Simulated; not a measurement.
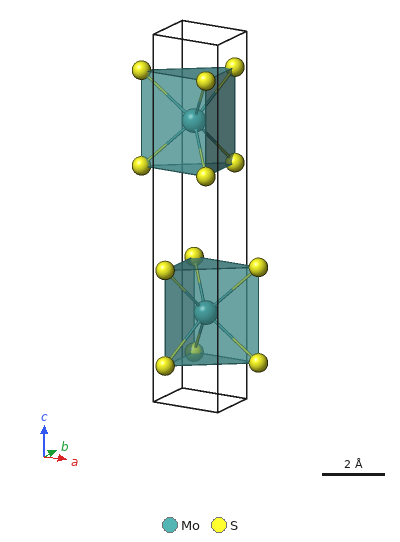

**Figure 1.** The structure (polyhedral view of the cell of the calculation, seen slightly off an axis; polyhedra are completed across the faces of the cell).

**Run report: MoS$_{2}$, single-point calculation**

System: MoS$_{2}$ (6 atoms in the cell).
Method: DFT, PBE, dispersion d3bj, paw_fr, spin-orbit coupling.

The structure derives from a Materials Project entry.

## The input
```yaml
crystal:
  lattice:
    - [3.1177930668, 0.0, 0.0]
    - [-1.5588965334, 2.7000879996, 0.0]
    - [0.0, 0.0, 12.1297777811]
  atoms:
    - { symbol: Mo, position: [0.6666666667, 0.3333333333, 0.2499464811] }
    - { symbol: Mo, position: [0.3333333333, 0.6666666667, 0.7500535189] }
    - { symbol: S, position: [0.3333333333, 0.6666666667, 0.3799327694] }
    - { symbol: S, position: [0.6666666667, 0.3333333333, 0.8800389041] }
    - { symbol: S, position: [0.3333333333, 0.6666666667, 0.1199610959] }
    - { symbol: S, position: [0.6666666667, 0.3333333333, 0.6200672306] }
basis:
  ecutwfc: 420
  xc_grid: 1
kpoints:
  mp_grid: { grid: [12, 12, 4] }
hamiltonian:
  xc: pbe
  dispersion: d3bj
  pseudopotentials: { kind: paw_fr }
scf:
  occupations: { method: gaussian, width: 0.02 }
output:
  forces: true
  eigenvalues: true
  stress: true
magnetization:
  noncollinear: true
  spin_orbit: true
```

Run as:
```bash
dft run input.yaml --threads 1 --pin off --max-ram 2560MiB --backend cpu --events-out ev --progress --plain --runs-dir out
```

## The program's output
```
Engine: dft, x86_64-unknown-linux-gnu
Pseudopotentials: kind: paw_fr
Pseudopotential: Mo, paw_fr, valence charge 14, recommended cutoff 420 eV (normal), Mo.paw#standard-fr
Pseudopotential: S, paw_fr, valence charge 6, recommended cutoff 420 eV (normal), S.paw#standard-fr
Functional definition: PBE
  parameter kappa = 0.804
  parameter beta = 0.06672455060314922
  exchange = pbe_x(kappa = kappa, mu = beta*pi^2/3)
  correlation = pbe_c(beta = beta)
non-collinear run that drives no moment, with spin-orbit: no starting moment large enough to seed its density (crystal.atoms[].spin), no starting occupations that ask for one, no magnetisation constraint and no magnetic field, so the semilocal B_xc is pinned to zero
Crystal: 6 atoms, lattice volume = 102.112 Å³
Basis set: ecut = 420 eV, 1997 PW (Γ)
Bands: 64, of which v1, the nominal top of the filled ones, is band 52 counted from 1 (51 counted from 0)
Symmetry: 12 space group operations + 12 with time reversal
Magnetic group: BNS 164.86 (UNI 1316), of the structure as read, at distance tolerance 4.7e-5 Å
k-points: 69 of 576
Projection manifold: j_resolved (fully-relativistic pseudo-atomic orbitals)
Non-local potential: Mo, projectors of the file, l = 0: 3, l = 1: 4, l = 2: 4, l = 3: 2
Non-local potential: S, projectors of the file, l = 0: 2, l = 1: 4, l = 2: 4
PAW form: soft (Blöchl's): semilocal exchange-correlation on the pseudo side does not see the compensation charge
PAW one-centre angular grid: Mo, 590 points (default); XC on 64 Gauss nodes
PAW one-centre angular grid: S, 110 points (default); XC on 64 Gauss nodes
Initial density: superposition of atomic densities (chi_scale 0.1, normalization cell, long waves kept (reshape's long-wave potential 0.07 eV rms))
Initial wavefunctions: pseudopotential atomic-orbital guess
Functional: x = pbe(κ = 0.804, μ = 0.2195149727645171), c = pbe(β = 0.06672455060314922)
SCF iter   1: F=—  HF=-13531.967585 eV  |F-HF|=—  |Δ(HF+E_count)|=         —  Δρ=6.08e-2  dr2=4.83e0  dr2_m=0.00e0 (ungated)  ethr=3.10e-3  |M|=0.00e0 ∫|m|=0.00e0 μB  |m|>n=0.0e0 m-floor=0.0e0 τ_xc=0.0e0  β_m=0.30  ⟨swp⟩=6.2  Hψ=10671  notcnv=0
preconditioner: auto → Resta (q_TF=auto, 2.438 Å⁻¹)  ε∞=8.1  [insulator: Δε(μ)=0.670 eV  Ē_g=8.286 eV  σ=0.020 eV  W_gap=1.00  n_scr=26 (ndim 8)  ℏωp=22.0 eV  f_vac=0.000  D(μ)=0.00/eV (n_scr^D=0)  ε∞_Penn≈8.1]
spin=Noncollinear: Resta preconditioning applied to the charge; magnetization (m_x, m_y, m_z) channels mix plain (no charge-response kernel on spin).
SCF iter   2: F=—  HF=-13531.113875 eV  |F-HF|=—  |Δ(HF+E_count)|=   8.54e-1  Δρ=3.80e-2  dr2=2.32e0  dr2_m=0.00e0 (ungated)  ethr=3.10e-3  |M|=0.00e0 ∫|m|=0.00e0 μB  |m|>n=0.0e0 m-floor=0.0e0 τ_xc=0.0e0  β_m=0.51  ⟨swp⟩=2.8  Hψ=4158  notcnv=0  defer=360
SCF iter   3: F=—  HF=-13530.502362 eV  |F-HF|=—  |Δ(HF+E_count)|=   6.12e-1  Δρ=1.42e-2  dr2=2.85e-1  dr2_m=0.00e0 (ungated)  ethr=3.10e-3  |M|=0.00e0 ∫|m|=0.00e0 μB  |m|>n=0.0e0 m-floor=0.0e0 τ_xc=0.0e0  β_m=0.60  ⟨swp⟩=2.0  Hψ=3286  notcnv=0  defer=360
SCF iter   4: F=—  HF=-13530.433486 eV  |F-HF|=—  |Δ(HF+E_count)|=   6.89e-2  Δρ=3.92e-3  dr2=2.04e-2  dr2_m=0.00e0 (ungated)  ethr=5.48e-4  |M|=0.00e0 ∫|m|=0.00e0 μB  |m|>n=0.0e0 m-floor=0.0e0 τ_xc=0.0e0  β_m=0.80  ⟨swp⟩=2.1  Hψ=3592  notcnv=0  defer=358
SCF iter   5: F=—  HF=-13530.435465 eV  |F-HF|=—  |Δ(HF+E_count)|=   1.98e-3  Δρ=7.84e-4  dr2=8.39e-4  dr2_m=0.00e0 (ungated)  ethr=3.92e-5  |M|=0.00e0 ∫|m|=0.00e0 μB  |m|>n=0.0e0 m-floor=0.0e0 τ_xc=0.0e0  β_m=0.90  ⟨swp⟩=2.4  Hψ=3274  notcnv=0  defer=356
SCF iter   6: F=—  HF=-13530.436411 eV  |F-HF|=—  |Δ(HF+E_count)|=   9.46e-4  Δρ=1.86e-4  dr2=3.26e-5  dr2_m=0.00e0 (ungated)  ethr=1.61e-6  |M|=0.00e0 ∫|m|=0.00e0 μB  |m|>n=0.0e0 m-floor=0.0e0 τ_xc=0.0e0  β_m=0.95  ⟨swp⟩=2.0  Hψ=3389  notcnv=0  defer=354
SCF iter   7: F=—  HF=-13530.436374 eV  |F-HF|=—  |Δ(HF+E_count)|=   3.67e-5  Δρ=3.89e-5  dr2=2.12e-6  dr2_m=0.00e0 (ungated)  ethr=6.26e-8  |M|=0.00e0 ∫|m|=0.00e0 μB  |m|>n=0.0e0 m-floor=0.0e0 τ_xc=0.0e0  β_m=0.97  ⟨swp⟩=2.0  Hψ=3252  notcnv=0  defer=354
SCF iter   8: F=—  HF=-13530.436378 eV  |F-HF|=—  |Δ(HF+E_count)|=   4.35e-6  Δρ=1.76e-5  dr2=1.78e-6  dr2_m=0.00e0 (ungated)  ethr=4.09e-9  |M|=0.00e0 ∫|m|=0.00e0 μB  |m|>n=0.0e0 m-floor=0.0e0 τ_xc=0.0e0  β_m=0.85  ⟨swp⟩=2.0  Hψ=3261  notcnv=0  defer=354
SCF iter   9: F=-13530.436378 eV  HF=-13530.436378 eV  |F-HF|=1.57e-8  |Δ(HF+E_count)|=   4.90e-8  Δρ=4.61e-6  dr2=2.93e-8  dr2_m=0.00e0 (ungated)  ethr=1.92e-10  |M|=0.00e0 ∫|m|=0.00e0 μB  |m|>n=0.0e0 m-floor=0.0e0 τ_xc=0.0e0  ⟨swp⟩=9.1  Hψ=10282  notcnv=0
SCF 1 converged in 9 iterations: F = -13530.436378 eV  dr2 = 2.93e-8
  greatest PAW one-centre occupation: 0.998 electrons in one spin orbital (limit 2), on the Mo atom at site 1 (counted from 0), in its partial waves of l = 0
```

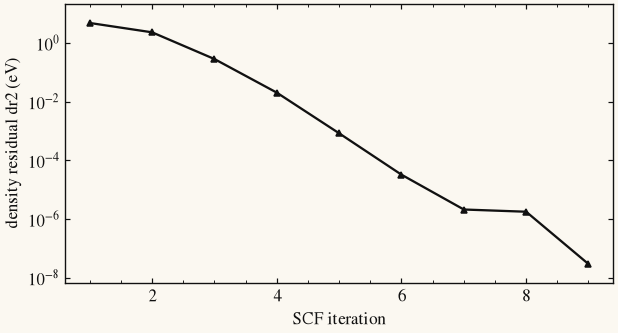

**Figure 2.** Convergence of the self-consistent field: density residual dr2 against the SCF iteration. The residual falls at every step.

```
SCF converged after 9 iterations
Magnetization: |M| = 0.0000 μB,  M = (+0.0000, +0.0000, +0.0000) μB
Absolute magnetization: 0.0000 μB (∫|m|)
  site 0: m = (+0.0000, +0.0000, +0.0000) μB, |m| = 0.0000 μB  (R = 0.99 Å)
  site 1: m = (+0.0000, +0.0000, +0.0000) μB, |m| = 0.0000 μB  (R = 0.99 Å)
  site 2: m = (+0.0000, +0.0000, +0.0000) μB, |m| = 0.0000 μB  (R = 0.99 Å)
  site 3: m = (+0.0000, +0.0000, +0.0000) μB, |m| = 0.0000 μB  (R = 0.99 Å)
  site 4: m = (+0.0000, +0.0000, +0.0000) μB, |m| = 0.0000 μB  (R = 0.99 Å)
  site 5: m = (+0.0000, +0.0000, +0.0000) μB, |m| = 0.0000 μB  (R = 0.99 Å)
Free energy (F): -13530.436378 eV
Harris-Foulkes:  -13530.436378 eV  (|F-HF|=1.57e-8)
Internal energy: -13530.436378 eV  (E = F + TS)
E sigma→0 (E₀):  -13530.436378 eV
Fermi energy:    12.071717 eV
--- Per-component energies (eV) ---
  E_band       = -273.671036
  E_kinetic    = 1316.665225
  E_local      = -3753.856040  (includes V_loc(G=0)·N_el)
  E_nonlocal   = 397.941581
  E_hartree    = 1442.513840
  E_xc         = -758.885092
  E_vxc        = -812.613726  (∫ρ·V_xc dr)
  E_paw        = -8805.243965  (= ΣΔE_a)
  E_vpaw       = -306.838898  (= ΣTr[D̂ρ^β])
  E_aug_tail   = 0.000082  (compensation charges beyond the density's cutoff)
  E_ewald      = -3366.900481
  E_disp       = -2.671528  (pairwise vdW)
  E_smearing   = -0.000000  (= −TS)
  E_closure    = -0.000000  (closes the sum)
  Σ components = -13530.436378   (vs F -13530.436378, Δ=0.00e0)
--- Forces (eV/Å), atoms counted from 1 ---
  atom   1  Mo    -0.00000000     0.00000000     0.00055400
  atom   2  Mo    -0.00000000    -0.00000000    -0.00055400
  atom   3  S      0.00000000     0.00000000     0.00146692
  atom   4  S     -0.00000000    -0.00000000     0.00047123
  atom   5  S     -0.00000000     0.00000000    -0.00047123
  atom   6  S      0.00000000    -0.00000000    -0.00146692
  max |Σ_I F_I| component: 3.47e-18 eV/Å
--- Stress (GPa, compression-positive) ---
        2.933259       0.000000      -0.000000
        0.000000       2.933259       0.000000
        0.000000       0.000000       0.012299
  P = ⅓ Tr σ = 1.9596 GPa (19.596 kbar)
--- Band table (eV; the first three rows and the last of 69) ---
  k-point 0: bands = ["-49.7653", "-49.7653", "-49.7653", "-49.7653", "-25.4895", "-25.4895", "-25.4895", "-25.4895", "-23.0794", "-23.0794", "-23.0793", "-23.0793", "-22.8783", "-22.8783", "-22.8783", "-22.8783", "-3.4839", "-3.4839", "-3.1323", "-3.1323", "-2.2986", "-2.2986", "-1.7328", "-1.7328", "4.5786", "4.5786", "5.7855", "5.7855", "7.9040", "7.9040", "8.4414", "8.4414", "8.4565", "8.4565", "8.5143", "8.5143", "8.5284", "8.5284", "9.5562", "9.5562", "9.6193", "9.6193", "9.6458", "9.6458", "9.7051", "9.7051", "10.3236", "10.3236", "10.5324", "10.5324", "11.6695", "11.6695", "13.8623", "13.8623", "13.9003", "13.9003", "13.9333", "13.9333", "13.9818", "13.9818", "14.0243", "14.0243", "14.0391", "14.0391"]
  k-point 1: bands = ["-49.7653", "-49.7653", "-49.7653", "-49.7653", "-25.4895", "-25.4895", "-25.4895", "-25.4895", "-23.0793", "-23.0793", "-23.0793", "-23.0793", "-22.8783", "-22.8783", "-22.8783", "-22.8783", "-3.4462", "-3.4462", "-3.2062", "-3.2062", "-2.1953", "-2.1953", "-1.8040", "-1.8040", "4.7133", "4.7133", "5.5344", "5.5344", "8.2325", "8.2325", "8.4435", "8.4435", "8.4542", "8.4542", "8.5187", "8.5187", "8.5256", "8.5256", "9.5552", "9.5552", "9.6110", "9.6110", "9.6545", "9.6545", "9.6964", "9.6964", "9.7216", "9.7216", "11.0012", "11.0012", "11.6012", "11.6012", "13.8629", "13.8629", "13.8847", "13.8847", "13.9346", "13.9346", "13.9616", "13.9616", "14.0660", "14.0660", "14.0827", "14.0827"]
  k-point 2: bands = ["-49.7653", "-49.7653", "-49.7653", "-49.7653", "-25.4895", "-25.4895", "-25.4895", "-25.4895", "-23.0793", "-23.0793", "-23.0793", "-23.0793", "-22.8783", "-22.8783", "-22.8783", "-22.8783", "-3.3424", "-3.3424", "-3.3414", "-3.3414", "-1.9867", "-1.9867", "-1.9854", "-1.9854", "5.0749", "5.0749", "5.0769", "5.0769", "8.4488", "8.4488", "8.4488", "8.4488", "8.5179", "8.5179", "8.5179", "8.5179", "8.9369", "8.9369", "8.9389", "8.9389", "9.5917", "9.5917", "9.5919", "9.5919", "9.6753", "9.6753", "9.6755", "9.6755", "11.3841", "11.3841", "11.3865", "11.3865", "13.8681", "13.8681", "13.8683", "13.8683", "13.9425", "13.9425", "13.9427", "13.9427", "14.1457", "14.1457", "14.1462", "14.1462"]
  k-point 68: bands = ["-49.7100", "-49.7100", "-49.7100", "-49.7100", "-25.6495", "-25.6495", "-25.6223", "-25.6223", "-23.2486", "-23.2486", "-23.1930", "-23.1930", "-23.1295", "-23.1295", "-23.1119", "-23.1119", "-0.9555", "-0.9555", "-0.9532", "-0.9532", "-0.9514", "-0.9514", "-0.8868", "-0.8868", "5.3745", "5.3745", "5.3823", "5.3823", "6.1580", "6.1580", "6.1928", "6.1928", "6.7566", "6.7566", "6.8161", "6.8161", "7.1265", "7.1265", "7.1580", "7.1580", "8.1976", "8.1976", "8.2387", "8.2387", "8.6793", "8.6793", "8.7026", "8.7026", "10.9285", "10.9285", "11.0698", "11.0698", "12.9362", "12.9362", "12.9381", "12.9381", "13.8833", "13.8833", "13.9142", "13.9142", "14.5997", "14.5997", "14.7412", "14.7412"]
```

## Results in brief

- outcome: converged
- space group (tolerance 0.01 Å): P6₃/mmc (194)
- electrons treated: 52
- free energy: −13530.4364 eV
- Fermi energy: 12.072 eV
- gap on the k-point mesh: 0.81 eV
- net moment of the cell: 0.00 μB
- integrated absolute moment: 0.00 μB
- pressure: 1.96 GPa
- largest force (length of the vector): 0.001 eV/Å
- hardware: 1 thread of Intel Xeon (Granite Rapids), 32 GiB of memory available, shared host
- wall time: 34 s
- peak memory: 0.96 GiB

Settings chosen away from the usual ones: basis.xc_grid set to 1; hamiltonian.pseudopotentials set to {"kind": "paw_fr"}; magnetization set to {"noncollinear": true, "spin_orbit": true}.
